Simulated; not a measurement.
# Formation energy and levels of the substitutional impurity B_Al in Al2O3 (R-3c)

Charge states of B_Al in Al2O3 (R-3c), set against the band edges. Model: a cell of 80 host atoms with 1 Al taken out and 1 B put in.

Main program and level: unnamed code; place-levels on PBEsol runs: charge-transition levels and formation energies with image-charge correction and potential alignment at the atomic sites; PAW set soft_1.

**What experiment says.**

For Al2O3, alpha (corundum) (high-purity reference sample), “Multi-petahertz electron interference in Cr:Al2O3 solid-state material” (2018, pmc:5906618) quotes earlier work: band gap (optical band gap of host from absorption) 8.7 eV [literature value quoted for a high-purity sample; optical absorption edge, temperature …].

## (1) Set-up

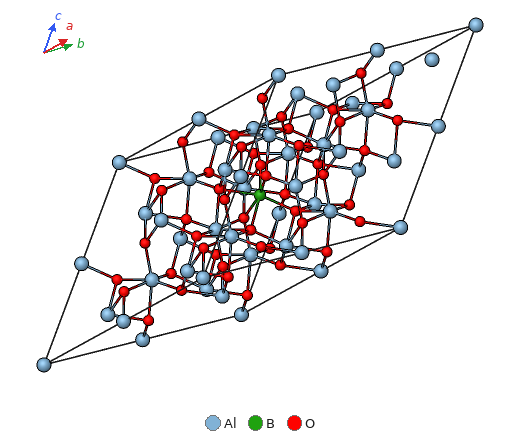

Start, viewed from a free direction; aluminium light blue, boron green, oxygen red. Bonds to atoms that aren't drawn are left out. Some periodic images of atoms are drawn too.

The cell holds 80 atoms: 31 Al, 1 B and 48 O. Its edges and angles: a = 10.278 Å, b = 10.278 Å, c = 10.278 Å, α = 55.3°, β = 55.3°, γ = 55.3°. It derives from Al2O3 (space group R-3c). Nearest the centre at fractional (0.426, 0.426, 0.426): B2 at 0.00 Å, O49 at 1.86 Å, O20 at 1.86 Å, O26 at 1.86 Å, O47 at 1.97 Å, O25 at 1.97 Å, O18 at 1.97 Å, Al1 at 2.66 Å.

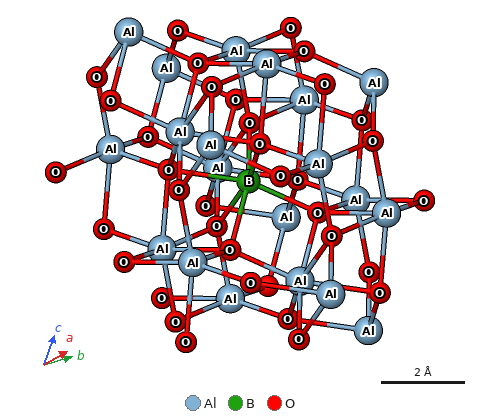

The atoms within 5 Å of the centre.

Coordinates:

```xyz
80
Lattice="4.7733 2.7559 8.6752 -4.7733 2.7559 8.6752 0.0000 -5.5117 8.6752" Properties=species:S:1:pos:R:3 pbc="T T T"
Al    0.0000    0.0000    8.4317
B     0.0000    0.0000   11.0876
Al    0.0000    0.0000    1.9253
Al    0.0000    0.0000    4.5811
O     0.9268   -1.3779    5.4220
O     1.6567    0.1137    7.5908
O    -1.6567   -0.1137    5.4220
O     0.7299    1.4916    5.4220
O    -0.7299   -1.4916    7.5908
O    -0.9268    1.3779    7.5908
Al    0.0000   -2.7559   12.7694
Al    0.0000   -2.7559   15.4252
Al    0.0000   -2.7559    6.2629
Al    0.0000   -2.7559    8.9188
O     0.9268   -4.1338    9.7597
O     1.6567   -2.6422   11.9285
O    -1.6567   -2.8696    9.7597
O     0.7299   -1.2642    9.7597
O    -0.7299   -4.2475   11.9285
O    -0.9268   -1.3779   11.9285
Al   -2.3867    1.3779   12.7694
Al   -2.3867    1.3779   15.4252
Al   -2.3867    1.3779    6.2629
Al   -2.3867    1.3779    8.9188
O    -1.4598    0.0000    9.7597
O    -0.7299    1.4916   11.9285
O    -4.0434    1.2642    9.7597
O    -1.6567    2.8696    9.7597
O    -3.1166   -0.1137   11.9285
O    -3.3135    2.7559   11.9285
Al   -2.3867   -1.3779   17.1070
Al   -2.3867   -1.3779   19.7628
Al   -2.3867   -1.3779   10.6005
Al   -2.3867   -1.3779   13.2564
O    -1.4598   -2.7559   14.0973
O    -0.7299   -1.2642   16.2661
O    -4.0434   -1.4916   14.0973
O    -1.6567    0.1137   14.0973
O    -3.1166   -2.8696   16.2661
O    -3.3135    0.0000   16.2661
Al    2.3867    1.3779   12.7694
Al    2.3867    1.3779   15.4252
Al    2.3867    1.3779    6.2629
Al    2.3867    1.3779    8.9188
O     3.3135    0.0000    9.7597
O     4.0434    1.4916   11.9285
O     0.7299    1.2642    9.7597
O     3.1166    2.8696    9.7597
O     1.6567   -0.1137   11.9285
O     1.4598    2.7559   11.9285
Al    2.3867   -1.3779   17.1070
Al    2.3867   -1.3779   19.7628
Al    2.3867   -1.3779   10.6005
Al    2.3867   -1.3779   13.2564
O     3.3135   -2.7559   14.0973
O     4.0434   -1.2642   16.2661
O     0.7299   -1.4916   14.0973
O     3.1166    0.1137   14.0973
O     1.6567   -2.8696   16.2661
O     1.4598    0.0000   16.2661
Al    0.0000    2.7559   17.1070
Al    0.0000    2.7559   19.7628
Al    0.0000    2.7559   10.6005
Al    0.0000    2.7559   13.2564
O     0.9268    1.3779   14.0973
O     1.6567    2.8696   16.2661
O    -1.6567    2.6422   14.0973
O     0.7299    4.2475   14.0973
O    -0.7299    1.2642   16.2661
O    -0.9268    4.1338   16.2661
Al    0.0000    0.0000   21.4446
Al    0.0000    0.0000   24.1004
Al    0.0000    0.0000   14.9382
Al    0.0000    0.0000   17.5940
O     0.9268   -1.3779   18.4349
O     1.6567    0.1137   20.6037
O    -1.6567   -0.1137   18.4349
O     0.7299    1.4916   18.4349
O    -0.7299   -1.4916   20.6037
O    -0.9268    1.3779   20.6037
```

Known beforehand: the electronic dielectric constant, (3.29, 3.29, 3.26), and the static one, (9.66, 9.66, 11.75), from a response run on this crystal (DFPT, PBEsol) at that run's own cell.

The cell's shortest repeat is 9.5 Å.

## (2) What was run first

A transition level is the Fermi level at which two charge states cost the same, so each charge needs its own total energy, at its own relaxed structure.

Random displacements of about 0.05 Å break the site symmetry at the start, so that the relaxation can reach a distorted minimum if there is one. Forces are taken at one point at (¼, ¼, ¼). The cell holds 1 electron more than the neutral one, with a uniform background that keeps it neutral on the whole. The electron count is odd, so at least one spin is unpaired; this run locks the moment at 1 μB.

The sampling was tested on the host first: at the k-points planned (1x1x1 shifted 0.25 0.25 0.25) its energy lies 0.004 eV an atom from the dense-mesh value, under the bound of 0.02 eV set for this test; that bounds the host's error, not the defect's.

One of the inputs; charge, spin and start change from state to state.

qm1_M1.relax/input.yaml reads:

```yaml
crystal:
  lattice:
    - [2.38665266, 1.37793456, 4.33762254]
    - [-2.38665266, 1.37793456, 4.33762254]
    - [0.0, -2.75586912, 4.33762254]
  atoms:
    - { symbol: Al, position: [0.6479532, 0.6479532, 0.6479532] }
    - { symbol: Al, position: [0.8520468, 0.8520468, 0.8520468] }
    - { symbol: Al, position: [0.1479532, 0.1479532, 0.1479532] }
    - { symbol: Al, position: [0.3520468, 0.3520468, 0.3520468] }
    - { symbol: O, position: [0.44416831, 0.05583169, 0.75] }
    - { symbol: O, position: [0.94416831, 0.25, 0.55583169] }
    - { symbol: O, position: [0.05583169, 0.75, 0.44416831] }
    - { symbol: O, position: [0.75, 0.44416831, 0.05583169] }
    - { symbol: O, position: [0.25, 0.55583169, 0.94416831] }
    - { symbol: O, position: [0.55583169, 0.94416831, 0.25] }
  supercell: [2, 2, 2]
  defects: [{ substitution: { at: 1, symbol: B } }]
total_charge: -1
basis:
  ecutwfc: 420
  xc_grid: 2
hamiltonian:
  xc: pbesol
  pseudopotentials: { kind: paw, paw: { folder: soft_1 }, xc_functional: pbe }
kpoints:
  mp_grid: { grid: [1, 1, 1], shift: [0.25, 0.25, 0.25] }
magnetization:
  spin_polarized: true
  initial_magnetization: 1
  spin_locking: { lock_magnetization: hard }
scf:
  occupations: { method: fixed }
  max_iter: 60
output:
  forces: true
  charged_corrections: { epsilon: [3.29, 3.29, 3.26], static_epsilon: [9.66, 9.66, 11.75] }
relax:
  f_tol: 0.02
  max_steps: 80
  random_displacement: { amplitude: 0.05, seed: 3156 }
checkpoint:
  write: "../qm1_M1.relax.run"
  compress: false
  write_wavefunctions: true
  write_every: 100000
```

On the command line:

```console
$ dft run input.yaml --threads 4 --pin off --max-ram 7536MiB --backend cpu --events-out ev --progress --plain --runs-dir out
```

The relaxed structure is kept and the sampling changed to a 2×2×2 shifted mesh.

The run of this state that the levels use, under PBEsol:

qm1_M1.point/input.yaml reads:

```yaml
crystal:
  checkpoint: "../qm1_M1.relax.run"
  host: checkpoint
total_charge: -1
basis:
  ecutwfc: 420
  xc_grid: 2
hamiltonian:
  xc: pbesol
  pseudopotentials: { kind: paw, paw: { folder: soft_1 }, xc_functional: pbe }
kpoints:
  mp_grid: { grid: [2, 2, 2], shift: [0.5, 0.5, 0.5] }
magnetization:
  spin_polarized: true
  initial_magnetization: 1
  spin_locking: { lock_magnetization: hard }
scf:
  occupations: { method: fermi_dirac, width: 0.01 }
  max_iter: 60
output:
  forces: true
  eigenvalues: true
  charged_corrections:
    epsilon: [3.29, 3.29, 3.26]
    static_epsilon: [9.66, 9.66, 11.75]
    defect_position: [0.426023, 0.426023, 0.426023]
  eigenstates: { localisation: true }
  populations: true
  efg: {}
  band_densities: [{ bands: [v1, v1] }, { bands: [c1, c1] }]
  write_density: true
  write_potential: true
  volumetric_format: npy
  elf: true
checkpoint:
  read: "../qm1_M1.relax.run"
  write: "../qm1_M1.point.run"
  compress: false
  write_wavefunctions: false
  write_every: 100000
```

Relaxations under PBEsol at one point at (¼, ¼, ¼); times on 4 threads of Arm Neoverse V1, shared host:

```csv
charge,moment (μB),occupations,outcome,steps,largest displacement against the far atoms (Å),time
−1,1,fixed,converged,10,0.58,2.8 min
0,0,fixed,converged,9,0.81,69 s
+1,1,fixed,converged,10,0.82,4.3 min
```

Single points under PBEsol at a 2×2×2 shifted mesh; times on 4 threads of Arm Neoverse V1, shared host:

```csv
charge,moment (μB),occupations,outcome,time
−1,1,fermi-dirac,converged,2.8 min
0,0,fermi-dirac,converged,68 s
+1,1,fermi-dirac,converged,2.7 min
```

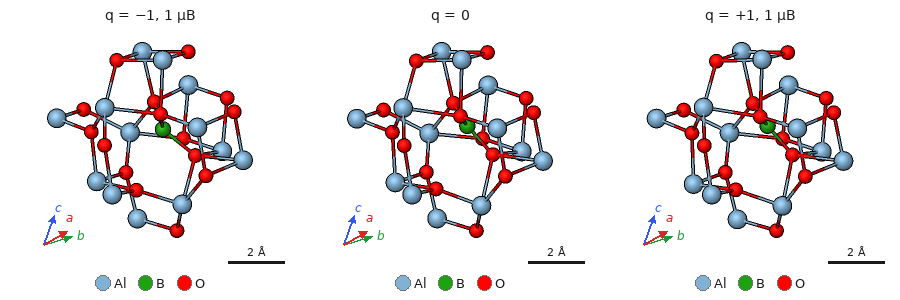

The structures near the centre after relaxation with PBEsol, by charge.

Distances (Å) from B2 to the nearest atoms after relaxation with PBEsol:

```csv
charge,moment (μB),1.,2.,3.,4.,5.,6.
−1,1,O 1.52,O 1.52,O 1.52,O 2.60,O 2.60,O 2.60
0,0,O 1.42,O 1.42,O 1.42,O 2.73,O 2.73,O 2.73
+1,1,O 1.41,O 1.41,O 1.41,O 2.76,O 2.76,O 2.76
```

## (3) place-levels, PBEsol

A charged cell interacts with its images and the background, and its potential has another zero than the host's. place-levels removes the first by a point-charge model, screened by the static dielectric constant since the ions have relaxed around the charge, and the second by comparing potentials at atoms far from the defect.

The host is a run of the defect-free crystal in the same cutoffs, grids and k-points, so that basis and sampling errors cancel in part in the differences. The host is run in a cell of 10 atoms on a matching mesh. Its band edges are searched through the zone by a band path, so the gap is smaller than, or equal to, that on the mesh. Chemical potentials are energies per atom of Al (fcc) and B (alpha-rhombohedral (B12)), run with the same functional and cutoff.

levels.point.yaml reads:

```yaml
host:
  run: host.point.run
states: [qm1_M1.point.run, q0.point.run, qp1_M1.point.run]
geometry_from:
  qm1_M1.point.run: qm1_M1.relax.run
  q0.point.run: q0.relax.run
  qp1_M1.point.run: qp1_M1.relax.run
  host.point.run: host.relax.run
chemical_potentials:
  Al:
    energy: -524.554572
    dataset: <sha256 of the dataset>
  B:
    energy: -152.669504
    dataset: <sha256 of the dataset>
epsilon: [3.29, 3.29, 3.26]
static_epsilon: [9.66, 9.66, 11.75]
vertical:
  - { from: qm1_M1.point.run, to: qm1_M1.point_neutral.run }
  - { from: qp1_M1.point.run, to: qp1_M1.point_neutral.run }
```

On the command line:

```console
$ dft place-levels levels.point.yaml -- --threads 4 --pin off --max-ram 7536MiB
```

Numbers of over 12 decimals in the logs are rounded to 6 here.

Output:

```text
[... repeated set-up lines and file paths are left out, and long positions are rounded to six places ...]
(+1/0) 0.246 eV above the valence edge, 5.792 eV under the conduction edge
(0/-1) 6.208 eV above the valence edge (+6.211 eV without the band-filling correction), in the conduction band
formation energy of charge +1: +3.103 eV with the Fermi level at the valence edge
formation energy of charge 0: +3.349 eV with the Fermi level at the valence edge
formation energy of charge -1: +9.557 eV with the Fermi level at the valence edge
vertical -1 to 0: no energy, since no alignment is typed
  the change from vertical[0].from (qm1_M1.point.run) to vertical[0].to (qm1_M1.point_neutral.run): by its potential at epsilon [3.29, 3.29, 3.26] it stands at 0.432 0.431 0.433, with an rms radius of about 1.5 Å (0.8 0.8 0.8 Å across the planes of the cell's [...]
vertical +1 to 0: no energy, since no alignment is typed
  the change from vertical[1].from (qp1_M1.point.run) to vertical[1].to (qp1_M1.point_neutral.run): by its potential at epsilon [3.29, 3.29, 3.26] it stands at 0.374 0.380 0.376, with an rms radius of about 2.8 Å (1.6 1.6 1.6 Å across the planes of the cell's [...]
  edges by pbesol, gap 6.038 eV; the host is sampled to repeats of 19.09 Å
  the defect's cells are sampled to repeats of 19.09 Å, like sampling
  charge +1: -43463.6803 eV with its correction of +0.064 eV, at epsilon [9.66, 9.66, 11.75], aligned at sites: -0.1651 eV, mean over 29 atomic sites at or beyond 4.77 Å from the defect at [0.4260, 0.4260, 0.4260], with +0.001504 for the charge's moments and [...]
  states[2] (qp1_M1.point.run): levels filled in part (TS 0.009 eV): its energy is of no whole electron's
  charge 0: +0.000 eV for its dipole among its images, +0.224 omitted
  charge -1: -43442.2130 eV with its correction of +0.364 eV, at epsilon [9.66, 9.66, 11.75], aligned at sites: -0.1355 eV, mean over 29 atomic sites at or beyond 4.77 Å from the defect at [0.4260, 0.4260, 0.4260], with +0.001067 for the charge's moments and [...]
  of states[2] (qp1_M1.point.run): it parts from the run at its places by a charge that spreads by about 1.6 Å along one vector (1.4 Å or more is wide), by its potential at epsilon [3.29, 3.29, 3.26], taken for that of held ions (one typed too small widens [...]
  of states[1] (q0.point.run): the far atoms show a dipole or second moment of the defect's charge, for which the correction takes or leaves out 0.224 eV: further moments aren't read, and the relaxed atoms' own pattern can pass for one, so compare a larger [...]
  of states[0] (qm1_M1.point.run): a band-filling correction moves a carrier to the host's band edge, which changes its energy by -0.003 eV; [...]
  of vertical[0].from (qm1_M1.point.run): its displacements don't fall off away from the defect: farther atoms stand 0.02 Å off the host's places. [...]
  of vertical[0].to (qm1_M1.point_neutral.run): its displacements don't fall off away from the defect: farther atoms stand 0.02 Å off the host's places. [...]
  vertical[1].from (qp1_M1.point.run): levels filled in part (TS 0.009 eV): its energy is of no whole electron's
  of vertical[1].from (qp1_M1.point.run): its displacements don't fall off away from the defect: farther atoms stand 0.02 Å off the host's places. [...]
  of vertical[1].to (qp1_M1.point_neutral.run): its displacements don't fall off away from the defect: farther atoms stand 0.02 Å off the host's places. [...]
```

It took 0.37 s on 4 threads of Arm Neoverse V1, shared host.

(Part 1 of 2 ends here.)

[Logs are printed without paths, hosts, clocks, repeated set-up lines and the standing remarks that a program may print on its own settings, such as how far it seeks lower states.]

[Hosts, paths, dates, database ids (printed as entryN), source tags and the programs' standing remarks are cut or masked in the printed files.]

[Where a table of states has a column of steps, it counts the stored structures, which are thinned; the runs took as many ionic steps or more.]

[A defect's name tells the site on which it was built; relaxed atoms can leave that site.]

[For some hosts the program warned that the k-mesh of the response run may be too coarse for force constants and the static dielectric constant; such warnings are not shown here.]
